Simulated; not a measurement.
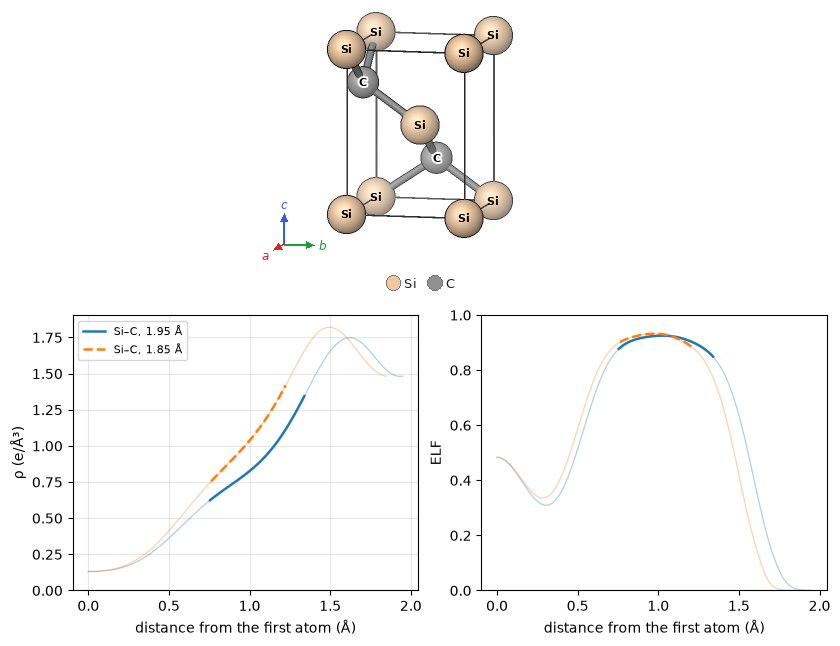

Figure. SiC. Valence charge density (pseudo) and ELF along straight lines between neighbouring atoms. Thin, pale parts lie inside the atomic spheres. The structure is drawn too.

Space group C2; changed on purpose from its base cell (mode 10 frozen in at -0.063 Å, strain +e along z and -e/2 along x and y +0.0233); not relaxed (largest force 1.6 eV/Å); PAW files of the earlier set (soft_1).

Method: DFT PBE, scalar-relativistic, plane waves, PAW.

Core electrons are frozen (PAW), and the valence fields are smoothed inside the atomic spheres.

Question: What kind of bonding do the profiles show?

Answer: Si–C (1.95 Å): ρ at the midpoint is about 0.8 e/Å³; the ELF peaks at about 0.95 between the atoms, as expected for localised, covalent bonding.
Si–C (1.85 Å): ρ at the midpoint is about 0.94 e/Å³; the ELF peaks at about 0.95 between the atoms (a shared electron pair).

Run time: the PBE single point behind this (4 atoms in its input) took 29 s (wall time) on one thread of Arm Neoverse N1, with a peak memory of 0.39 GiB. The host was shared with other jobs. The program was a development build.
